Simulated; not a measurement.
# Relaxation around P on the F site in BaF₂

P on the F site in BaF₂, a crystal with space group Fm3̄m: neutral, in a supercell of 54 atoms whose total spin moment was set to 2 μB. The atoms were relaxed with PBEsol.

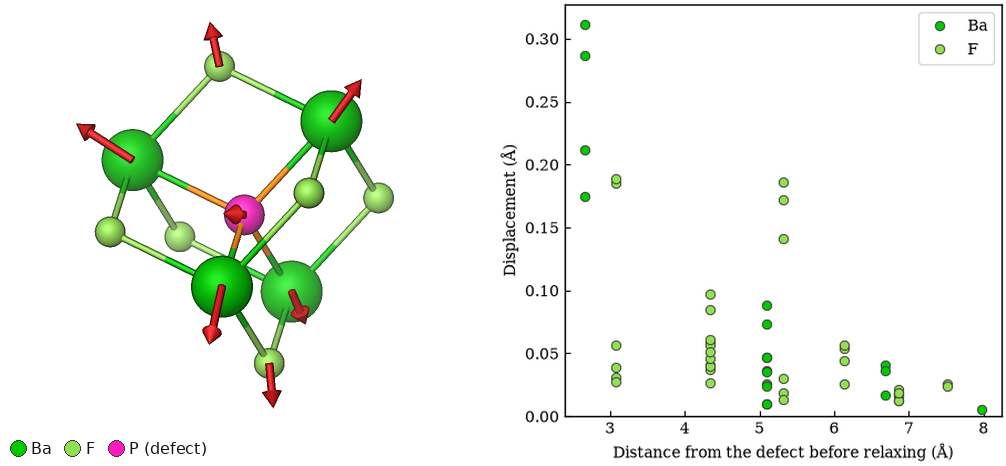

Left: the surroundings of the defect before relaxing, with arrows 5 times as long as the displacements. Right: how far each other atom moves.

The nearest neighbours of the P atom are four Ba. Their distance from it grows from 2.66 to 2.90 Å on average. Two F from farther out come as near as that, 2.97–3.02 Å away. P itself leaves the site's centre by 0.12 Å. The largest displacement of another atom is 0.31 Å; beyond 4.3 Å, half the shortest distance between a defect and its periodic image, no atom moves by more than 0.19 Å.

Cost of the run (relaxation of atoms, PBEsol, spin-polarised, Ba18PF35, 54 atoms, k-mesh 1×1×1, cutoff 420 eV): 6.5 min of wall time on 4 threads of Arm Neoverse V1, shared host.
